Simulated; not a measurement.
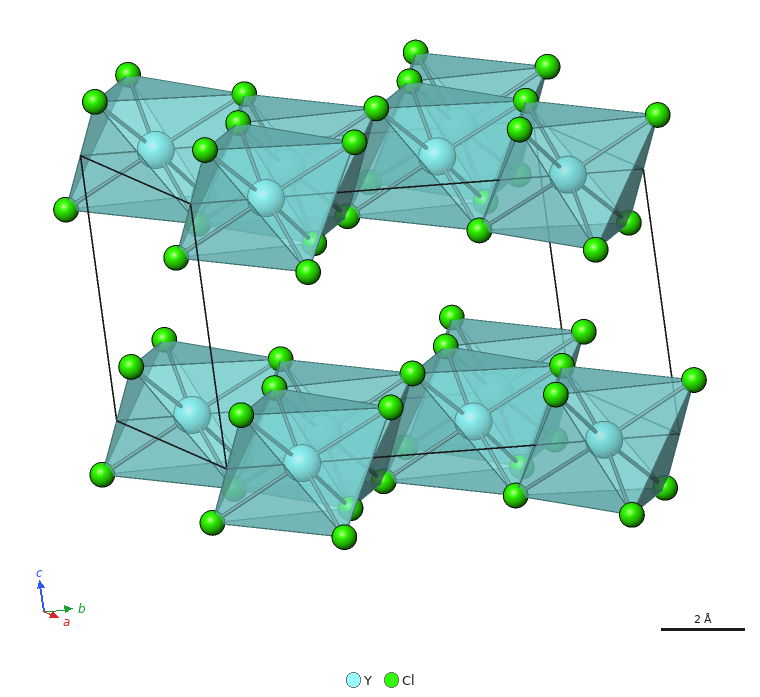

The structure as given in the input (polyhedral view of the cell 2 times as large as that of the calculation, set on its symmetry axes, seen slightly off an axis; polyhedra are completed across the faces of the cell).

## YCl$_{3}$: single-point calculation

YCl$_{3}$ (8 atoms in the cell), computed with DFT PBEsol, scalar-relativistic, plane waves, PAW, no spin polarisation.

The structure derives from a Materials Project entry. Figures and captions count atoms from 1; the log counts them from 0 in places.

Input:
```yaml
crystal:
  lattice:
    - [3.4585313435, -5.9823603209, 0.0]
    - [3.4585313435, 5.9823603209, 0.0]
    - [-2.276922672, 0.0, 6.1762786213]
  atoms:
    - { symbol: "Y", position: [0.16641787, 0.83358213, 0.0] }
    - { symbol: "Y", position: [0.83358213, 0.16641787, 0.0] }
    - { symbol: Cl, position: [0.94315928, 0.57835387, 0.23767139] }
    - { symbol: Cl, position: [0.42164613, 0.05684072, 0.76232861] }
    - { symbol: Cl, position: [0.78974309, 0.78974309, 0.75845698] }
    - { symbol: Cl, position: [0.21025691, 0.21025691, 0.24154302] }
    - { symbol: Cl, position: [0.57835387, 0.94315928, 0.23767139] }
    - { symbol: Cl, position: [0.05684072, 0.42164613, 0.76232861] }
basis:
  ecutwfc: 420
kpoints:
  mp_grid: { grid: [4, 4, 4] }
hamiltonian:
  xc: pbesol
scf:
  occupations: { method: gaussian, width: 0.1 }
output:
  forces: true
  stress: true
  eigenvalues: true
```

Hardware: 8 threads of Arm Neoverse V1, 24 GiB of memory available, shared host.

Launch command:
```bash
dft run input.yaml --threads 8 --pin off --max-ram 14336MiB --backend cpu --events-out ev --progress --plain --runs-dir out
```

Log:
```
Engine: dft, aarch64-unknown-linux-gnu
Pseudopotentials: kind: paw
Pseudopotential: Y, paw, valence charge 11, recommended cutoff 420 eV (normal), Y.paw
Pseudopotential: Cl, paw, valence charge 7, recommended cutoff 420 eV (normal), Cl.paw
Functional definition: PBEsol
  exchange = pbesol_x
  correlation = pbesol_c
Crystal: 8 atoms, lattice volume = 255.577 Å³
Basis set: ecut = 420 eV, 5013 PW (Γ), exchange–correlation on 96×96×90 points (8 copies of the dense FFT grid, shifted against one another)
Bands: 40, of which v1, the nominal top of the filled ones, is band 32 counted from 1 (31 counted from 0)
Symmetry: 4 space group operations
Space group: C2/m (ITA 12), of the structure as read, at distance tolerance 6.3e-5 Å
k-points: 24 of 64
Non-local potential: Y, projectors of the file, l = 0: 3, l = 1: 2, l = 2: 2, l = 3: 1
Non-local potential: Cl, projectors of the file, l = 0: 2, l = 1: 2, l = 2: 2
PAW form: soft (Blöchl's): semilocal exchange-correlation on the pseudo side does not see the compensation charge
PAW frozen core: Y, regenerated for the run's functional, and the local potential with it (the file was generated under x = pbe(κ = 0.804, μ = 0.2195149727645171), c = pbe(β = 0.06672455060314922))
PAW frozen core: Cl, regenerated for the run's functional, and the local potential with it (the file was generated under x = pbe(κ = 0.804, μ = 0.2195149727645171), c = pbe(β = 0.06672455060314922))
PAW one-centre angular grid: Y, 590 points (default); XC on 64 Gauss nodes
PAW one-centre angular grid: Cl, 110 points (default); XC on 64 Gauss nodes
Initial density: superposition of atomic densities (neutral atoms: chi_scale 0, normalization atom), corrected by the library's trained network
Initial wavefunctions: pseudopotential atomic-orbital guess
Functional: x = pbesol(κ = 0.804, μ = 0.12345679012345678), c = pbesol(β = 0.046)
SCF iter   1: F=—  HF=-13973.285809 eV  |F-HF|=—  |Δ(HF+E_count)|=         —  Δρ=3.80e-3  dr2=7.21e-2  ethr=1.77e-3  ⟨swp⟩=6.8  Hψ=3791  notcnv=0
preconditioner: auto → Resta (q_TF=auto, 2.166 Å⁻¹)  ε∞=3.8  [insulator: Δε(μ)=4.549 eV  Ē_g=9.654 eV  σ=0.100 eV  W_gap=1.00  n_scr=44 (ndim 8)  ℏωp=16.1 eV  f_vac=0.156  D(μ)=0.00/eV (n_scr^D=0)  ε∞_Penn≈3.8]
SCF iter   2: F=—  HF=-13973.269659 eV  |F-HF|=—  |Δ(HF+E_count)|=   1.62e-2  Δρ=1.25e-3  dr2=5.24e-3  ethr=1.13e-4  ⟨swp⟩=2.8  Hψ=1731  notcnv=0
SCF iter   3: F=—  HF=-13973.269238 eV  |F-HF|=—  |Δ(HF+E_count)|=   4.21e-4  Δρ=4.66e-4  dr2=4.52e-4  ethr=8.19e-6  ⟨swp⟩=2.7  Hψ=1545  notcnv=0
automatic band count: iteration 3 solves 39 bands in place of 40: the levels show a gap, and the empty bands left out lie too high to hold charge; the band table lists the bands solved (type scf.n_extra_bands for more)
SCF iter   4: F=—  HF=-13973.269409 eV  |F-HF|=—  |Δ(HF+E_count)|=   1.71e-4  Δρ=5.66e-5  dr2=1.33e-5  ethr=7.06e-7  ⟨swp⟩=2.5  Hψ=1701  notcnv=0
SCF iter   5: F=—  HF=-13973.269284 eV  |F-HF|=—  |Δ(HF+E_count)|=   1.25e-4  Δρ=1.49e-5  dr2=1.10e-6  ethr=2.07e-8  ⟨swp⟩=2.0  Hψ=1343  notcnv=0
SCF iter   6: F=-13973.269285 eV  HF=-13973.269285 eV  |F-HF|=1.12e-7  |Δ(HF+E_count)|=   1.45e-6  Δρ=4.29e-6  dr2=9.50e-8  ethr=1.56e-10  ⟨swp⟩=10.6  Hψ=4495  notcnv=0
SCF 1 converged in 6 iterations: F = -13973.269285 eV  dr2 = 9.50e-8
  greatest PAW one-centre occupation: 0.993 electrons in one spin orbital (limit 2), on the Y atom at site 1 (counted from 0), in its partial waves of l = 0
SCF converged after 6 iterations
Free energy (F): -13973.269285 eV
Harris-Foulkes:  -13973.269285 eV  (|F-HF|=1.12e-7)
Internal energy: -13973.269285 eV  (E = F + TS)
E sigma→0 (E₀):  -13973.269285 eV
Fermi energy:    3.043255 eV
--- Per-component energies (eV) ---
  E_band       = -553.070154
  E_kinetic    = 1571.408772
  E_local      = -3870.746871  (includes V_loc(G=0)·N_el)
  E_nonlocal   = 275.428370
  E_hartree    = 1343.545963
  E_xc         = -978.969887
  E_vxc        = -1123.910394  (∫ρ·V_xc dr)
  E_paw        = -9397.191083  (= ΣΔE_a)
  E_vpaw       = -92.340857  (= ΣTr[D̂ρ^β])
  E_aug_tail   = 0.000566  (compensation charges beyond the density's cutoff)
  E_ewald      = -2917.513254
  E_core_change = 0.768138  (= ΣΔE_core)
  E_smearing   = -0.000000  (= −TS)
  E_closure    = -0.000000  (closes the sum)
  Σ components = -13973.269285   (vs F -13973.269285, Δ=0.00e0)
--- Forces (eV/Å), atoms counted from 1 ---
  atom   1  Y     -0.00000000    -0.00217235     0.00000000
  atom   2  Y      0.00000000     0.00217235    -0.00000000
  atom   3  Cl     0.05553343    -0.10665591    -0.15663623
  atom   4  Cl    -0.05553343    -0.10665591     0.15663623
  atom   5  Cl     0.11653611     0.00000000     0.16004666
  atom   6  Cl    -0.11653611    -0.00000000    -0.16004666
  atom   7  Cl     0.05553343     0.10665591    -0.15663623
  atom   8  Cl    -0.05553343     0.10665591     0.15663623
  max |Σ_I F_I| component: 5.55e-17 eV/Å
--- Stress (GPa, compression-positive) ---
       -1.012453       0.000000      -0.002436
        0.000000      -1.063591      -0.000000
       -0.002437      -0.000000      -0.753679
  P = ⅓ Tr σ = -0.9432 GPa (-9.432 kbar)
--- Band table (eV; the first three rows and the last of 24) ---
  k-point 0: bands = ["-39.7162", "-39.7054", "-19.8649", "-19.8647", "-19.8304", "-19.7516", "-19.7235", "-19.7215", "-12.3067", "-11.8694", "-11.8589", "-11.7591", "-11.7476", "-11.6695", "-1.6366", "-1.5894", "-1.0306", "-0.9991", "-0.9660", "-0.8720", "-0.8693", "-0.8515", "-0.4917", "-0.2377", "-0.1827", "-0.1818", "0.3779", "0.4020", "0.4767", "0.4867", "0.4963", "0.7093", "5.9929", "6.0397", "6.0569", "6.0600", "6.2157", "6.2177", "6.8924"]
  k-point 1: bands = ["-39.7162", "-39.7054", "-19.8648", "-19.8647", "-19.8310", "-19.7516", "-19.7235", "-19.7215", "-12.2623", "-11.8695", "-11.8589", "-11.7588", "-11.7507", "-11.7177", "-1.5978", "-1.4260", "-1.0229", "-0.9878", "-0.8957", "-0.8844", "-0.8499", "-0.8232", "-0.6500", "-0.3464", "-0.1080", "-0.0241", "0.2711", "0.3747", "0.4281", "0.4498", "0.4632", "0.5205", "5.9218", "5.9991", "6.0409", "6.1117", "6.2085", "6.2114", "7.4081"]
  k-point 2: bands = ["-39.7162", "-39.7054", "-19.8648", "-19.8647", "-19.8315", "-19.7516", "-19.7235", "-19.7215", "-12.2074", "-11.8697", "-11.8622", "-11.7787", "-11.7585", "-11.7480", "-1.5855", "-1.1104", "-1.0189", "-0.9740", "-0.9502", "-0.9214", "-0.8536", "-0.8274", "-0.4963", "-0.2761", "-0.1946", "-0.1182", "-0.0823", "0.3666", "0.4161", "0.4257", "0.4509", "0.5038", "5.8296", "6.0293", "6.0363", "6.0690", "6.1902", "6.2645", "8.1028"]
  k-point 23: bands = ["-39.7125", "-39.7091", "-19.8795", "-19.8325", "-19.8062", "-19.7775", "-19.7559", "-19.7077", "-12.0399", "-11.9871", "-11.9105", "-11.8075", "-11.8004", "-11.6778", "-1.5090", "-1.3299", "-1.3080", "-1.1187", "-0.9195", "-0.9032", "-0.7396", "-0.5541", "-0.4643", "-0.2737", "-0.1398", "0.0566", "0.1012", "0.2156", "0.2929", "0.3854", "0.4834", "0.5647", "5.5598", "5.5941", "5.8739", "6.1222", "6.4693", "6.6900", "7.5150"]
```

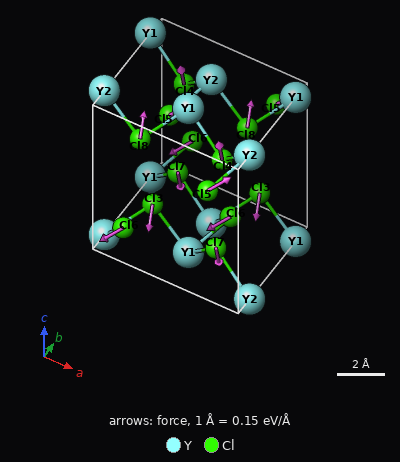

Forces on the atoms as pink arrows (ball-and-stick view of the cell 2 times as large as that of the calculation, set on its symmetry axes, seen slightly off an axis; atoms are numbered from 1 in the order of the input); the smallest are left out. The largest act on all 6 Cl atoms (0.20 eV/Å). The geometry is not a stationary point of this energy.

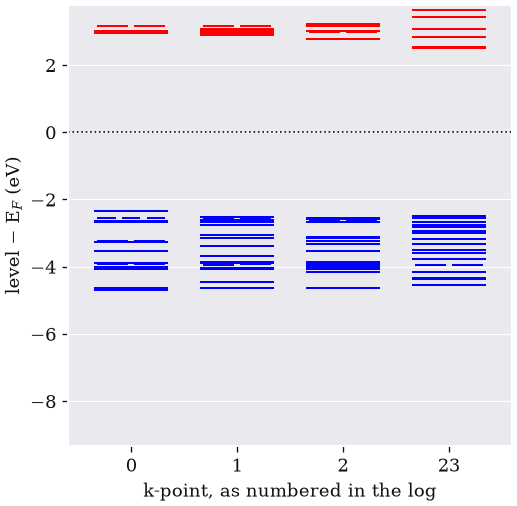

Kohn–Sham levels near the Fermi level (dotted) at the few k-points that the log prints; levels within 0.02 eV of each other stand side by side. Among these points the highest filled and lowest empty levels are 4.85 eV apart; the gap on the full mesh, 4.67 eV, has an edge at a point that isn't printed.

Summary:

```csv
quantity,value
outcome,converged
space group (tolerance 0.01 Å),C2/m (12)
electrons treated,64
free energy,−13973.2693 eV
Fermi energy,3.043 eV
gap on the k-point mesh,4.67 eV
pressure,−0.94 GPa
largest force (length of the vector),0.198 eV/Å
wall time,1.8 s (CPU time 13 s)
peak memory,0.89 GiB
```
